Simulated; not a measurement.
# C$_{2}$H$_{10}$BN$_{3}$: molecular dynamics (part 1 of 2)

- system: C$_{2}$H$_{10}$BN$_{3}$, SMILES CN(C)B(N)N
- method: RKS BLYP-d4/6-31G*

The geometry comes from this level: PBE0-D4/def2-TZVP. Figures and captions count atoms from 1; the log counts them from 0 in places.

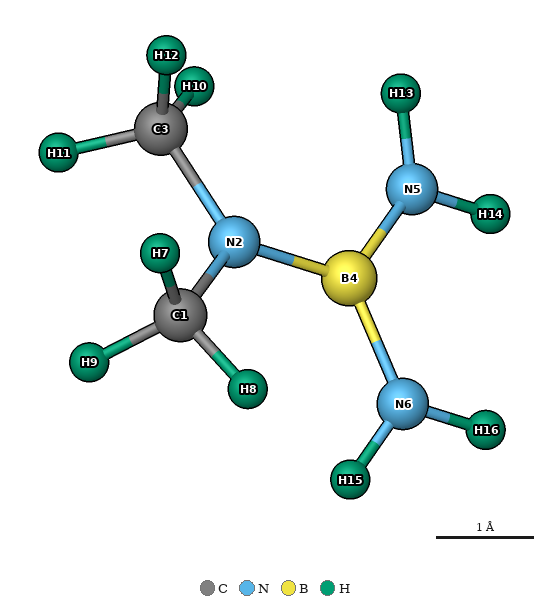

**Figure 1.** The structure as given in the input (ball-and-stick view, seen at a tilt; atoms are numbered from 1 in the order of the input).

The input:
```yaml
crystal:
  periodic: [false, false, false]
  atoms:
    - {symbol: C, position_ang: [-0.105930, -0.863635, 1.529637]}
    - {symbol: N, position_ang: [0.300599, -0.270627, 0.286655]}
    - {symbol: C, position_ang: [1.672738, -0.531874, -0.046053]}
    - {symbol: B, position_ang: [-0.573404, 0.505909, -0.536069]}
    - {symbol: N, position_ang: [-0.199853, 0.837982, -1.875762]}
    - {symbol: N, position_ang: [-1.831255, 0.958614, -0.028691]}
    - {symbol: H, position_ang: [0.165677, -1.927574, 1.563339]}
    - {symbol: H, position_ang: [-1.187827, -0.805716, 1.649977]}
    - {symbol: H, position_ang: [0.367974, -0.382390, 2.398337]}
    - {symbol: H, position_ang: [1.990138, 0.083088, -0.888308]}
    - {symbol: H, position_ang: [2.333587, -0.289294, 0.797419]}
    - {symbol: H, position_ang: [1.848279, -1.588041, -0.299765]}
    - {symbol: H, position_ang: [0.466907, 0.303577, -2.400474]}
    - {symbol: H, position_ang: [-0.778585, 1.417654, -2.454798]}
    - {symbol: H, position_ang: [-2.013969, 1.063072, 0.951707]}
    - {symbol: H, position_ang: [-2.477877, 1.466756, -0.603047]}
basis:
  gaussian: {orbitals: "6-31G*"}
hamiltonian: {xc: {name: BLYP}, dispersion: d4}
md: {timestep: 2 fs, n_steps: 20, ensemble: nvt_langevin, temperature: 700, initial_velocities: maxwell_boltzmann, friction: 0.01, seed: 780}
```

Run on 4 threads of Arm Neoverse V1, 23 GiB of memory available, shared host.

Launched with:
```bash
dft run in.yaml --threads 4 --pin off --events-out ev --progress --plain --max-ram 11315MiB
```

Output:
```
Functional definition: BLYP
  name "BLYP"
  cite "Becke, Phys. Rev. A 38, 3098 (1988) doi:10.1103/PhysRevA.38.3098"
  cite "Lee, Yang & Parr, Phys. Rev. B 37, 785 (1988) doi:10.1103/PhysRevB.37.785"
  parameter beta = 0.0042
  parameter a = 0.04918
  parameter b = 0.132
  parameter c = 0.2533
  parameter d = 0.349
  exchange = b88_x(beta = beta)
  correlation = lyp_c(a = a, b = b, c = c, d = d)
1463 factors; their error is unknown
mean field evaluation 1: about -7361.6145 eV, gradient 1.0e2 eV
mean field evaluation 2: about -7326.0413 eV, gradient 1.5e2 eV
mean field evaluation 4: about -7382.1485 eV, gradient 1.2e1 eV
mean field evaluation 8: about -7382.3232 eV, gradient 3.9e-1 eV
mean field evaluation 16: about -7382.3235 eV, gradient 3.3e-5 eV
mean field -7382.32351486 eV, -271.2953852524 hartree, gradient 3.3e-5 eV, S^2 0.000000; 0 other end points of the search recorded, 0 dependent functions left out
the calculation of the forces begins
reference -7382.32381291 eV, -271.2953962058 hartree; 24, 24 occupied and 86, 86 virtual orbitals, 1463 factors
md step     0: t =     0.00 fs  T =   656.2 K  F+E_penalty+E_count = -7383.03108298 eV  E_kin = 1.357230 eV  (28 SCF iters)
these checks for a lower state are left out or cut short: starts, cluster_reference, orbital_swaps, neighbouring_geometries, increment
1463 factors; their error is unknown
mean field -7381.73563705 eV, -271.2737811413 hartree, gradient 9.3e-6 eV, S^2 0.000000; 0 other end points of the search recorded, 0 dependent functions left out
[... from here on the field's lines of each further geometry are left out, up to the last ...]
md step     1: t =     2.00 fs  T =   510.8 K  F+E_penalty+E_count = -7382.44266557 eV  E_kin = 1.056443 eV  (30 SCF iters, 9 dispersion substeps)
md step     2: t =     4.00 fs  T =   421.7 K  F+E_penalty+E_count = -7382.33615021 eV  E_kin = 0.872203 eV  (30 SCF iters, 9 dispersion substeps)
md step     3: t =     6.00 fs  T =   313.3 K  F+E_penalty+E_count = -7382.21434355 eV  E_kin = 0.647969 eV  (30 SCF iters, 9 dispersion substeps)
md step     4: t =     8.00 fs  T =   402.7 K  F+E_penalty+E_count = -7382.21979298 eV  E_kin = 0.832867 eV  (30 SCF iters, 9 dispersion substeps)
md step     5: t =    10.00 fs  T =   593.5 K  F+E_penalty+E_count = -7382.58534667 eV  E_kin = 1.227426 eV  (30 SCF iters, 9 dispersion substeps)
md step     6: t =    12.00 fs  T =   497.5 K  F+E_penalty+E_count = -7382.23153175 eV  E_kin = 1.028929 eV  (30 SCF iters, 9 dispersion substeps)
md step     7: t =    14.00 fs  T =   448.3 K  F+E_penalty+E_count = -7382.31803509 eV  E_kin = 0.927191 eV  (30 SCF iters, 9 dispersion substeps)
md step     8: t =    16.00 fs  T =   362.3 K  F+E_penalty+E_count = -7382.00701552 eV  E_kin = 0.749223 eV  (30 SCF iters, 9 dispersion substeps)
md step     9: t =    18.00 fs  T =   421.3 K  F+E_penalty+E_count = -7382.22276502 eV  E_kin = 0.871402 eV  (30 SCF iters, 9 dispersion substeps)
md step    10: t =    20.00 fs  T =   415.5 K  F+E_penalty+E_count = -7382.23031068 eV  E_kin = 0.859338 eV  (30 SCF iters, 9 dispersion substeps)
md step    11: t =    22.00 fs  T =   405.5 K  F+E_penalty+E_count = -7382.18355734 eV  E_kin = 0.838675 eV  (31 SCF iters, 9 dispersion substeps)
md step    12: t =    24.00 fs  T =   358.1 K  F+E_penalty+E_count = -7382.11959517 eV  E_kin = 0.740617 eV  (31 SCF iters, 9 dispersion substeps)
md step    13: t =    26.00 fs  T =   320.7 K  F+E_penalty+E_count = -7381.99706864 eV  E_kin = 0.663282 eV  (31 SCF iters, 9 dispersion substeps)
md step    14: t =    28.00 fs  T =   454.8 K  F+E_penalty+E_count = -7382.30688187 eV  E_kin = 0.940652 eV  (30 SCF iters, 9 dispersion substeps)
md step    15: t =    30.00 fs  T =   470.9 K  F+E_penalty+E_count = -7382.31787774 eV  E_kin = 0.973998 eV  (30 SCF iters, 9 dispersion substeps)
md step    16: t =    32.00 fs  T =   465.4 K  F+E_penalty+E_count = -7382.28413408 eV  E_kin = 0.962530 eV  (30 SCF iters, 9 dispersion substeps)
md step    17: t =    34.00 fs  T =   382.0 K  F+E_penalty+E_count = -7382.11659363 eV  E_kin = 0.789962 eV  (30 SCF iters, 9 dispersion substeps)
md step    18: t =    36.00 fs  T =   361.3 K  F+E_penalty+E_count = -7382.02576462 eV  E_kin = 0.747318 eV  (50 SCF iters, 9 dispersion substeps)
md step    19: t =    38.00 fs  T =   278.7 K  F+E_penalty+E_count = -7381.93968355 eV  E_kin = 0.576364 eV  (30 SCF iters, 9 dispersion substeps)
the calculation of the forces begins
reference -7381.44709453 eV, -271.2631773994 hartree; 24, 24 occupied and 86, 86 virtual orbitals, 1463 factors
1463 factors; their error is unknown
mean field evaluation 192: about -7361.4817 eV, gradient 9.7e1 eV
mean field -7381.44679656 eV, -271.2631664492 hartree, gradient 1.2e-5 eV, S^2 0.000000; 1 other end points of the search recorded, 0 dependent functions left out
the calculation of the forces begins
reference -7381.44709453 eV, -271.2631773994 hartree; 24, 24 occupied and 86, 86 virtual orbitals, 1463 factors
md step    20: t =    40.00 fs  T =   352.8 K  F+E_penalty+E_count = -7382.15492293 eV  E_kin = 0.729617 eV  (52 SCF iters, 9 dispersion substeps)
```

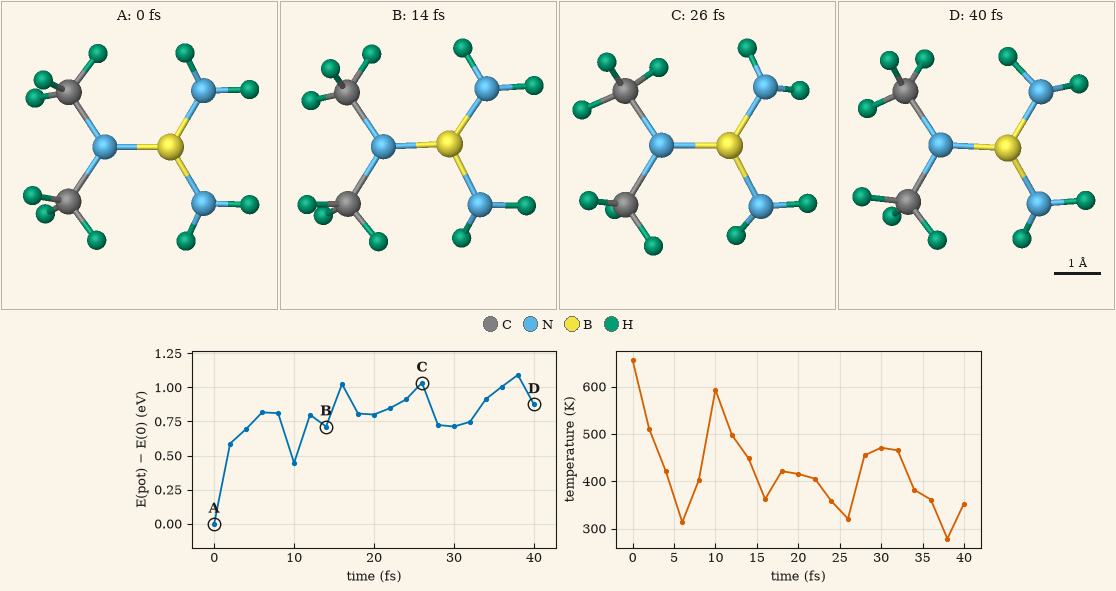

**Figure 2.** Frames of the molecular dynamics (ball-and-stick, seen on its broad side) above the curves, on which the letters mark them. The trajectory kept here has 21 frames over 40 fs. The temperature starts at 656 K, ranges from 279 to 656 K and averages 388 K over the second half. The potential energy ends 0.876 eV above its first value. After an unweighted best fit of the last frame on the first, the root-mean-square displacement is 0.28 Å, and H12 has moved furthest (0.47 Å).

```
Total energy: -7382.15522090 eV, -271.2892005634 hartree
Atom 0 at    -0.187732    -0.896089     1.523490 Å, force    -1.148284    -2.323184     0.656953 eV/Å
Atom 1 at     0.234567    -0.521344     0.203057 Å, force     0.435096     1.177205    -0.500645 eV/Å
Atom 2 at     1.719568    -0.444630     0.063646 Å, force    -0.241614    -1.065526    -0.063438 eV/Å
Atom 3 at    -0.681019     0.311979    -0.571790 Å, force     0.906366     1.242213     1.278719 eV/Å
Atom 4 at    -0.229123     0.806728    -1.829680 Å, force     1.248011     0.336931    -1.253837 eV/Å
Atom 5 at    -1.849317     0.891544     0.027606 Å, force    -0.762351     0.002049     0.775229 eV/Å
Atom 6 at     0.323368    -1.873903     1.793319 Å, force    -0.759616     0.239967    -0.192345 eV/Å
Atom 7 at    -1.358061    -1.057780     1.488575 Å, force     2.117818     0.284180     0.450364 eV/Å
Atom 8 at     0.142141    -0.282169     2.391649 Å, force    -0.373173     0.739342    -0.289938 eV/Å
Atom 9 at     2.216056     0.435082    -0.337311 Å, force    -0.685461     1.026649    -0.686551 eV/Å
Atom 10 at     2.147819    -0.434191     1.069597 Å, force     0.222794    -0.681156     0.318565 eV/Å
Atom 11 at     2.127147    -1.280880    -0.567541 Å, force    -0.135583     0.090014     0.662093 eV/Å
Atom 12 at     0.762434     0.469123    -1.938898 Å, force    -1.100988     0.847256    -0.674527 eV/Å
Atom 13 at    -0.381976     1.812297    -2.134132 Å, force     0.341288    -1.610433     0.526478 eV/Å
Atom 14 at    -1.962095     1.140093     1.040923 Å, force     0.130682    -0.441777    -1.329320 eV/Å
Atom 15 at    -2.408205     1.459381    -0.608086 Å, force    -0.194984     0.136271     0.322199 eV/Å
Dipole moment:     0.168416     0.388837     0.141220 e Å
```

Trajectory as extended XYZ (Å, eV, eV/Å), 21 frames, from step=0 to step=20:
```
16
Properties=species:S:1:pos:R:3:forces:R:3 step=0 time_fs=0.0 energy=-7383.03108 temperature=656.2
C    -0.1059   -0.8636    1.5296   -0.1151  -0.1203   0.2237
N     0.3006   -0.2706    0.2867   -0.1134   0.0974  -0.1041
C     1.6727   -0.5319   -0.0461    0.2677  -0.0126  -0.0823
B    -0.5734    0.5059   -0.5361   -0.0512   0.0429  -0.0490
N    -0.1999    0.8380   -1.8758    0.1445   0.1373   0.1218
N    -1.8313    0.9586   -0.0287   -0.0403  -0.2279  -0.0243
H     0.1657   -1.9276    1.5633    0.0905  -0.3804   0.0622
H    -1.1878   -0.8057    1.6500   -0.3356   0.0202   0.0397
H     0.3680   -0.3824    2.3983    0.1586   0.1300   0.3421
H     1.9901    0.0831   -0.8883    0.0994   0.1888  -0.2620
H     2.3336   -0.2893    0.7974    0.2741   0.0591   0.2797
H     1.8483   -1.5880   -0.2998    0.1157  -0.3734  -0.0824
H     0.4669    0.3036   -2.4005    0.3498  -0.3300  -0.3414
H    -0.7786    1.4177   -2.4548   -0.3331   0.3457  -0.3635
H    -2.0140    1.0631    0.9517   -0.1097   0.1164   0.5678
H    -2.4779    1.4668   -0.6030   -0.4020   0.3068  -0.3281
16
Properties=species:S:1:pos:R:3:forces:R:3 step=1 time_fs=2.0 energy=-7382.44267 temperature=510.8
C    -0.1119   -0.8581    1.5454    1.4331  -0.3325  -1.2773
N     0.2851   -0.2839    0.2823    0.7689   0.4635  -0.2752
C     1.6931   -0.5183   -0.0499   -0.6052   2.0847   0.1715
B    -0.5661    0.5244   -0.5293    0.0365  -0.3335  -0.1962
N    -0.2147    0.8285   -1.8850   -0.0138   1.1394  -3.2303
N    -1.8245    0.9435   -0.0181   -0.3438   0.1375  -1.8029
H     0.1381   -1.9162    1.5078    0.3311  -0.6742   0.5608
H    -1.1373   -0.8133    1.6548   -2.7091   0.1443   0.1878
H     0.3181   -0.3585    2.3923    0.7928   0.2978   1.0195
H     1.9851    0.1309   -0.9423    0.0783  -0.6494   1.2511
H     2.3127   -0.3941    0.8631    0.2697   0.7686  -0.2408
H     1.8422   -1.5281   -0.2546    0.3929  -2.4557  -1.0474
H     0.5638    0.3462   -2.4193   -1.3084   0.6794   0.8609
H    -0.8142    1.4567   -2.5768    1.5385  -1.6546   2.0160
H    -1.9909    1.0234    0.9456   -0.4882   0.3996   1.5338
H    -2.4062    1.5072   -0.6392   -0.1733  -0.0150   0.4687
16
Properties=species:S:1:pos:R:3:forces:R:3 step=2 time_fs=4.0 energy=-7382.33615 temperature=421.7
C    -0.1123   -0.8495    1.5543   -0.3642  -0.2436  -0.5740
N     0.2734   -0.3000    0.2801    1.3588   0.9028  -0.4225
C     1.7110   -0.4949   -0.0501   -1.0144  -0.4293   1.0087
B    -0.5600    0.5383   -0.5211    0.3468  -0.5972  -0.6684
N    -0.2275    0.8219   -1.9033    0.5550   0.8683  -2.8836
N    -1.8174    0.9294   -0.0133   -1.1528   0.7462  -0.0973
H     0.1213   -1.9243    1.4768    0.3085  -0.2003   0.9375
H    -1.1925   -0.8066    1.6666   -0.5534   0.0051  -0.0699
H     0.2927   -0.3144    2.4350    0.5090  -0.3534   0.0925
H     1.9799    0.1617   -0.9312    0.3522  -0.5834   1.2193
H     2.2957   -0.4745    0.9215    0.1287   1.2259  -0.8492
H     1.8452   -1.5597   -0.2375    0.2353  -0.6525  -1.0629
H     0.6138    0.4135   -2.4223   -1.5604   0.5659   1.0747
H    -0.7898    1.4363   -2.6161    1.1655  -1.3621   2.0243
H    -1.9737    1.0018    1.0039   -0.2188   0.3932  -0.8376
H    -2.3441    1.5442   -0.6616   -0.0957  -0.2857   1.1084
16
Properties=species:S:1:pos:R:3:forces:R:3 step=3 time_fs=6.0 energy=-7382.21434 temperature=313.3
C    -0.1106   -0.8403    1.5597   -1.8917  -0.4893   0.4669
N     0.2656   -0.3164    0.2803    1.7226   1.2228  -0.5321
C     1.7234   -0.4734   -0.0449   -1.6085  -3.4422   2.2558
B    -0.5523    0.5457   -0.5144    0.3110  -0.6304  -1.2118
N    -0.2391    0.8185   -1.9281    1.2783  -1.0454   1.5816
N    -1.8143    0.9200   -0.0064   -1.0227   0.7126   0.6407
H     0.1203   -1.9426    1.4888    0.1337   0.5363   1.0187
H    -1.2667   -0.7950    1.6777    1.5316  -0.1310  -0.2562
H     0.2865   -0.2886    2.4894    0.1262  -0.8312  -0.9176
H     1.9855    0.1716   -0.8643    0.7694   0.3883  -0.1280
H     2.2800   -0.4980    0.9452    0.1536   1.3053  -0.9573
H     1.8565   -1.6050   -0.2508    0.1450   1.1555  -0.7750
H     0.6115    0.5043   -2.3798    0.1879  -0.3363   0.1594
H    -0.7205    1.3758   -2.5718   -1.3198   1.2862  -0.7954
H    -1.9532    1.0043    1.0313   -0.1480   0.3630  -1.5127
H    -2.2978    1.5675   -0.6441   -0.3684  -0.0644   0.9629
16
Properties=species:S:1:pos:R:3:forces:R:3 step=4 time_fs=8.0 energy=-7382.21979 temperature=402.7
C    -0.1161   -0.8336    1.5664   -1.7312  -0.8345   0.7815
N     0.2630   -0.3310    0.2801    1.8277   1.3443  -0.5786
C     1.7269   -0.4673   -0.0301   -1.8840  -3.7497   1.3368
B    -0.5430    0.5483   -0.5118   -0.1562  -0.5402  -1.4280
N    -0.2497    0.8144   -1.9480    0.4999  -2.0008   4.1956
N    -1.8166    0.9126    0.0060   -0.1274   0.0143  -0.2134
H     0.1194   -1.9441    1.5465    0.0385   0.7268   0.7262
H    -1.2695   -0.7846    1.6788    1.5034  -0.1261  -0.2248
H     0.2901   -0.3051    2.5092    0.0436  -0.6087  -1.0626
H     2.0295    0.1986   -0.8049    0.6208   0.6277  -0.5243
H     2.2682   -0.4630    0.9236    0.5344   0.9793   0.0161
H     1.8739   -1.5985   -0.2925    0.1596   1.4667  -0.4345
H     0.6197    0.5848   -2.3195    1.9962  -0.7811  -0.7514
H    -0.6999    1.3840   -2.5537   -2.2508   2.5391  -2.0359
H    -1.9275    1.0298    1.0056   -0.2677   0.3624   0.0348
H    -2.2727    1.5819   -0.5882   -0.8067   0.5804   0.1626
16
Properties=species:S:1:pos:R:3:forces:R:3 step=5 time_fs=10.0 energy=-7382.58535 temperature=593.5
C    -0.1294   -0.8341    1.5761    0.1995  -0.7227   0.2886
N     0.2655   -0.3428    0.2788    1.7501   1.1763  -0.4434
C     1.7237   -0.4756   -0.0108   -1.2978  -1.6488  -0.9366
B    -0.5332    0.5433   -0.5179   -0.8028  -0.3111  -1.0833
N    -0.2569    0.8060   -1.9546   -0.0062   0.9201  -0.3330
N    -1.8209    0.9031    0.0200    0.1365  -0.1222  -1.8212
H     0.1222   -1.9131    1.6432    0.0472  -0.0127   0.1544
H    -1.2028   -0.7734    1.6774   -0.7051  -0.0206  -0.0306
H     0.2943   -0.3546    2.4947    0.2719   0.2098  -0.4258
H     2.1015    0.2495   -0.7646   -0.2517  -0.2725   0.2975
H     2.2766   -0.3918    0.8973    0.8101   0.4198   1.0542
H     1.8927   -1.5449   -0.3590    0.2643   0.8110  -0.0784
H     0.7061    0.6279   -2.2818   -0.6137   0.0907  -0.0671
H    -0.7603    1.5077   -2.6102    1.0108  -1.3586   1.7425
H    -1.9006    1.0708    0.9816   -0.2165   0.3937   1.8320
H    -2.2806    1.6159   -0.5210   -0.5964   0.4479  -0.1497
16
Properties=species:S:1:pos:R:3:forces:R:3 step=6 time_fs=12.0 energy=-7382.23153 temperature=497.5
C    -0.1401   -0.8415    1.5872    1.9791  -0.4850  -0.5475
N     0.2702   -0.3542    0.2786    1.5086   0.8499  -0.2278
C     1.7144   -0.4865    0.0069    0.2398   0.8016  -0.7833
B    -0.5220    0.5334   -0.5313   -1.3582  -0.0711  -0.4989
N    -0.2604    0.7998   -1.9611    1.0357   1.4770  -1.2993
N    -1.8251    0.8914    0.0271   -0.4866   1.1174  -0.4094
H     0.1351   -1.8774    1.7601    0.0238  -0.9765  -0.4669
H    -1.1588   -0.7584    1.6848   -2.8581   0.0901   0.1697
H     0.3038   -0.4035    2.4695    0.6429   1.2449   0.5121
H     2.1597    0.2925   -0.7163   -0.9781  -0.7464   0.5781
H     2.3164   -0.3113    0.9091    0.0357  -0.3461   0.3522
H     1.9173   -1.4692   -0.4310    0.4297  -0.3691   0.0680
H     0.7760    0.6665   -2.2507   -2.1988   0.3914   0.1943
H    -0.7767    1.5882   -2.5986    1.6781  -2.2785   2.2549
H    -1.8785    1.1331    1.0170    0.1875  -0.2215   0.1347
H    -2.3088    1.6665   -0.4581    0.1191  -0.4783  -0.0311
```

The run behind this (16 atoms in its input) took 31 s on 4 threads of Arm Neoverse V1. The machine was shared with other jobs. The program was a development build.
